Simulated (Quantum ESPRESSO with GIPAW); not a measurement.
# K₃YF₆: ⁸⁹Y shift tensor and powder pattern

K₃YF₆ (space group P2₁/c, No. 14). GIPAW with LDA, as programmed for Quantum ESPRESSO, gave the shielding tensors, after the atoms had been relaxed with PBEsol in the given cell. The plot shows what the Y site would give in a powder that doesn't spin, from the shielding tensor alone; couplings to other nuclei are left out, and 0.76 ppm of broadening is added. No reference line is used, so all values count from the isotropic shift.

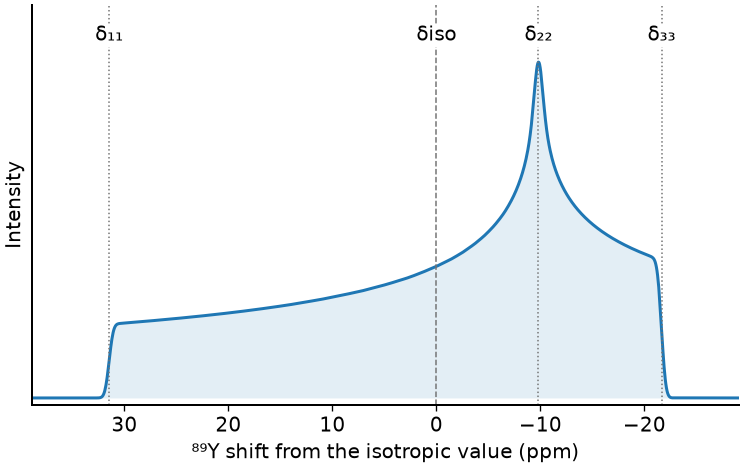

Each Y atom has six F at 2.16 to 2.18 Å. The pattern begins at δ₁₁ = 31.5 ppm, peaks at δ₂₂ = −9.8 ppm and ends at δ₃₃ = −21.7 ppm: the shifts with the field along each of the tensor's own axes. The span is 53.2 ppm. Fast spinning at the magic angle would gather all this into one line at zero, the mean of the three.

Values given without a source come from calculations.

Wall times in the study that this comes from, which may hold more runs than are used here (LDA, K3YF6, 20 atoms, k-mesh 3×2×2, cutoff 55 Ry), all on 4 MPI ranks of Arm Neoverse V1, shared host:

| program | run | wall time |
| --- | --- | --- |
| Quantum ESPRESSO's pw.x | SCF | 77 s |
| Quantum ESPRESSO's gipaw.x | NMR shieldings | 17 min |

Each time is that of one step. Some steps read the files of earlier runs, which need not all be listed here.

[This study's Quantum ESPRESSO runs used a patched development version (8.0dev).]
